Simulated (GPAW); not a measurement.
# A GW chain in GPAW: NH4Br (P-43m), part 2 of 2

Aim: the G0W0 gap of NH4Br (P-43m) on LDA, step by step.

GPAW 26.7.0; LDA and many-body steps on it, plane waves. Known limits of the many-body steps: not at the basis limit; no spin-orbit coupling; coarse k mesh.

So far. Step 2 (Ground state): The gap is indirect, with the least direct gap 0.09 eV higher. Step 3 (Empty states on the mesh, 4×4×4 mesh, 155 bands): On this mesh the gap is 3.937 eV.

## Step 4: Screening and self-energy, 4×4×4 mesh, 145 bands, screening to 100 eV

Now the one-shot GW correction: screening in the RPA, then the self-energy of the levels asked for.

This step: G0W0 on LDA, plane waves, PAW.

run.py reads:

```python
import json
import numpy as np
from gpaw.mpi import world
from gpaw.response.g0w0 import G0W0

gw = G0W0('full.gpw',
    filename='gw',
    kpts=[0, 7],
    bands=(6, 10),
    ecut=100,
    nbands=145,
    integrate_gamma='WS',
    ppa=True)
gw.calculate()
res = {mode: {k: v for k, v in r.items() if k != 'sigma_eskwn'}
       for mode, r in gw.all_results.items()}

if world.rank == 0:
    with open('result.json', 'w') as f:
        json.dump(res, f, default=lambda x: x.tolist())
```

Launch:

```sh
mpirun -n 4 gpaw python run.py
```

Numbers of over 12 decimals in the logs are rounded to 6 here.

What it wrote:

```text
Using integrator: PointIntegrator
FrequencyGridDescriptor(from 0.000+0.000j to 0.000+27.211j eV, 2 points)
Nonperiodic BCs:  [False False False]
Using integrator: PointIntegrator
FrequencyGridDescriptor(from 0.000+0.000j to 0.000+27.211j eV, 2 points)
Nonperiodic BCs:  [False False False]
  ___  _ _ _
 |   || | | |
 | | || | | |
 |__ ||_____|
 |___|

BZ k-points: Symmetries present (total): 24

  [... matrices ...]
64 k-points: 4 x 4 x 4 Monkhorst-Pack grid + [1/8,1/8,1/8]
10 k-points in the irreducible part of the Brillouin zone
       k-points in crystal coordinates                weights
   0:     0.00000000    0.00000000    0.00000000          1/64
   1:     0.25000000    0.00000000    0.00000000          6/64
   2:     0.25000000    0.25000000    0.00000000         12/64
   3:     0.25000000    0.25000000    0.25000000          8/64
   4:     0.50000000    0.00000000    0.00000000          3/64
   5:     0.50000000    0.25000000    0.00000000         12/64
   6:     0.50000000    0.25000000    0.25000000         12/64
   7:     0.50000000    0.50000000    0.00000000          3/64
   8:     0.50000000    0.50000000    0.25000000          6/64
   9:     0.50000000    0.50000000    0.50000000          1/64

Distributing spins, k-points and bands (1 x 2 x 4) over 4 processes
Number of blocks: 1

Quasi particle states:
k-points (IBZ indices): [0, 7]
Band range: (6, 10)
  [... matrices ...]
Computational parameters:
Plane wave cut-off: 100 eV
Number of bands: 145
Coulomb cutoff: None
Broadening: 0.1 eV

fxc modes: GW
Kernel: RPA
Using Godby-Needs plasmon-pole approximation:
  Fitting energy: i*E0, E0 = 1.000 Hartree
Summing all q:

Calculating screened Coulomb potential
No Coulomb truncation
FrequencyGridDescriptor(from 0.000+0.000j to 0.000+27.211j eV, 2 points)
Removing empty qpoint cache files...

Calculating chi0 body with:
    Ground state adapter containing:
    Number of spins: 1
    Number of kpoints: 64
    Number of irreducible kpoints: 10
    Number of completely occupied states: 8
    Number of partially occupied states: 8
    Occupied states memory: 1.6875 M / cpu

    Linear response parametrization:
    q_c: [0.0, 0.0, 0.0]
    Number of frequency points: 2
    Planewave cutoff: 100.0
    Number of bands: 145
    Number of planewaves: 147
    Broadening (eta): 1e-06
    comm.size: 4
    kncomm.size: 4
    blockcomm.size: 1

    Memory estimate of potentially large arrays:
        chi0_wGG: 0.659454 M / cpu
Integrating chi0 body.

Symmetries of q_c:
    Direct symmetries (Uq -> q): 24
    Indirect symmetries (TUq -> q): 24
In total 48 allowed symmetries.

  [... matrices ...]
10 groups of equivalent kpoints. 84.375% reduction.

Integral kind: response function
Integrating chi0 head and wings.

Symmetries of q_c:
    Direct symmetries (Uq -> q): 24
    Indirect symmetries (TUq -> q): 24
In total 48 allowed symmetries.

  [... matrices ...]
10 groups of equivalent kpoints. 84.375% reduction.

Integral kind: response function wings

Calculating chi0 body with:
    Ground state adapter containing:
    Number of spins: 1
    Number of kpoints: 64
    Number of irreducible kpoints: 10
    Number of completely occupied states: 8
    Number of partially occupied states: 8
    Occupied states memory: 1.6875 M / cpu

    Linear response parametrization:
[... the further q-points ...]

Results:
f:      Occupation numbers
eps:     KS-eigenvalues [eV]
vxc:     KS vxc [eV]
exx:     Exact exchange [eV]
sigma:   Self-energies [eV]
dsigma:  Self-energy derivatives
Z:       Renormalization factors
qp:      QP-energies [eV]

k-point 0 (0): (0.000, 0.000, 0.000)                GW
band       f     eps     vxc     exx   sigma  dsigma       Z      qp
                                                                   GW
   6   1.000   0.065 -16.198 -19.643   1.944  -0.224   0.817  -1.162
   7   1.000   0.065 -16.198 -19.643   1.944  -0.224   0.817  -1.162
   8   0.000   4.089 -11.082  -6.463  -3.252  -0.175   0.851   5.253
   9   0.000   6.782  -7.717  -3.217  -3.379  -0.165   0.858   7.744

k-point 1 (7): (0.500, 0.500, 0.000)                GW
band       f     eps     vxc     exx   sigma  dsigma       Z      qp
                                                                   GW
   6   1.000  -0.923 -15.196 -18.997   2.129  -0.230   0.813  -2.283
   7   1.000   0.152 -16.186 -19.629   1.923  -0.224   0.817  -1.089
   8   0.000   5.575  -9.597  -4.924  -3.370  -0.174   0.852   6.685
   9   0.000   6.490 -10.072  -5.079  -3.455  -0.175   0.851   7.799
```

The job ended after 45 s (4 MPI ranks of Arm Neoverse V2, shared host; peak memory 1.3 GiB; 3 min of CPU time).

Numbers from this step:

```
G0W0 gap on the points computed              : 6.342 eV
least direct G0W0 gap on the computed points : 6.414 eV
Z at the valence top                         : 0.8167
Z at the conduction bottom                   : 0.8510
starting gap on the mesh                     : 3.937 eV
k of the valence top                         : 0.5, 0.5, 0
k of the conduction bottom                   : 0, 0, 0
```

The gap on the mesh goes from 3.94 eV to 6.34 eV, a correction of +2.40 eV.

Limits: finite bands, cutoff and mesh; no spin-orbit coupling; coarse k mesh. v1 is the top filled band, c1 the lowest empty one. Levels before and after the correction, in eV, zero at the valence-band top of each column:

```csv
,conduction bottom,valence top
Kohn-Sham,3.94,0.00
G0W0,6.34,0.00
```

```csv
,level,energy (eV)
Kohn-Sham,Γ v2-v1,-0.087
Kohn-Sham,Γ c1,3.937
Kohn-Sham,Γ c2,6.630
Kohn-Sham,(0.5 0.5 0) v2,-1.075
Kohn-Sham,(0.5 0.5 0) v1,0.000
Kohn-Sham,(0.5 0.5 0) c1,5.423
Kohn-Sham,(0.5 0.5 0) c2,6.338
G0W0,Γ v2-v1,-0.073
G0W0,Γ c1,6.342
G0W0,Γ c2,8.833
G0W0,(0.5 0.5 0) v2,-1.194
G0W0,(0.5 0.5 0) v1,0.000
G0W0,(0.5 0.5 0) c1,7.774
G0W0,(0.5 0.5 0) c2,8.888
```

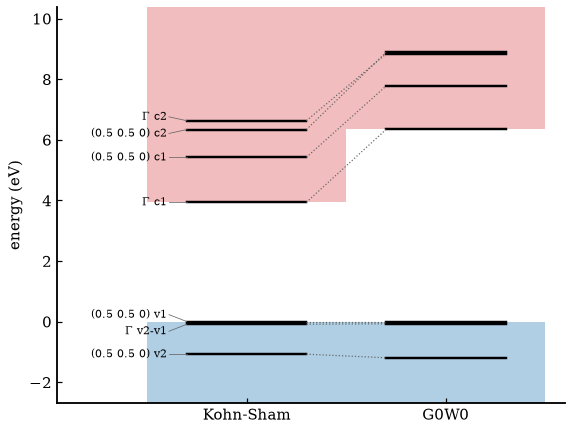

Levels before and after the correction. Shaded: valence and conduction bands.

## Step 5: Where the time went

Times are wall times on 4 MPI ranks of Arm Neoverse V2, shared host, good to a factor of about two.

```csv
step,time,share,memory (GiB)
ground state,5.2 s,6 %,0.75
empty states on the mesh,32 s,39 %,2.1
screening and self-energy,45 s,54 %,1.3
```

## Step 6: Results

```yaml
lda_gap: 3.94 eV, indirect
g0w0_gap_on_the_mesh: 6.34 eV
gw_settings: 4×4×4 mesh, 145 bands, screening to 100 eV, Godby-Needs plasmon pole
known_limits: not at the basis limit; no spin-orbit coupling; coarse k mesh
```

**Reading.** G0W0 moves the gap on the mesh from 3.94 eV to 6.34 eV (+2.40 eV), with Z of 0.82 and 0.85 at the edges. Only 2 of the mesh's irreducible points were corrected, so a valley elsewhere could overtake. Bands and cutoff are finite, so the gap is not at the basis limit. The miss can reach some tenths of an eV and take either sign; the mesh is an error of its own. These stock PAW sets were not made for GW; the filled d or f shell of Br lies in the frozen core, which bears on start and correction. In the G0W0 run levels were corrected at 2 k points alone, so a gap called «on the mesh» is the least over those, and an edge elsewhere would be missed. The 4×4×4 mesh is coarse for this cell, which bears on the long-range parts of exchange and screening. The many-body steps are scalar-relativistic: spin-orbit coupling is not in them.

[Paths, hosts, dates, memory and timing lines, banners, echoed tables and standing remarks are left out of the program output.]

[Logs are printed without paths, hosts, clocks, repeated set-up lines and the standing remarks that a program may print on its own settings, such as how far it seeks lower states.]

[Runs of the session that timed out or met a known fault of the program may be left out.]

[Hosts, paths, dates, database ids (printed as entryN), source tags and the programs' standing remarks are cut or masked in the printed files.]
